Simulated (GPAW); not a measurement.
# LiH: how losses change with momentum transfer

LiH, cubic, space group Fm3̄m (No. 225), a = 4.074 Å. GPAW computed the loss function with LDA in the random-phase approximation, with local fields, on 16 × 16 × 16 k-points and with Lorentzian lines of 0.30 eV full width. Each curve belongs to one momentum that the fast electron hands over, and is widened by a Gaussian of 0.8 eV, much as a spectrometer would do.

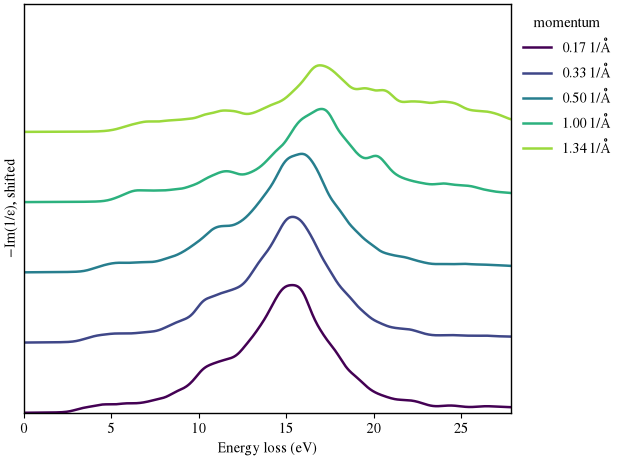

| momentum (1/Å) | highest point (eV) | its height |
| --- | --- | --- |
| 0.17 | 15.4 | 2.22 |
| 0.33 | 15.4 | 2.19 |
| 0.50 | 15.9 | 2.06 |
| 1.00 | 17.1 | 1.62 |
| 1.34 | 16.9 | 1.16 |

The highest point moves up with momentum, from 15.4 to 16.9 eV. Such a step can come from weight that passes from one maximum to another, rather than from one excitation that shifts. The momentum points along a body diagonal of the cube.

Small ripples in the curves can come from the mesh.

Measured cost of this study's runs, whether or not they are used above (GPAW, LDA, LiH, 2 atoms, cutoff 450 eV), all on 1 thread of Arm Neoverse V2, shared host:

| run | k-mesh | local-field cutoff | wall time |
| --- | --- | --- | --- |
| SCF | 9×9×9 | – | 2 s |
| states at fixed density | 16×16×16 | – | 11 s |
| loss spectrum | 16×16×16 | 80 eV | 12 s |

Each time is that of one step. Some steps read the files of earlier runs, which need not all be listed here.
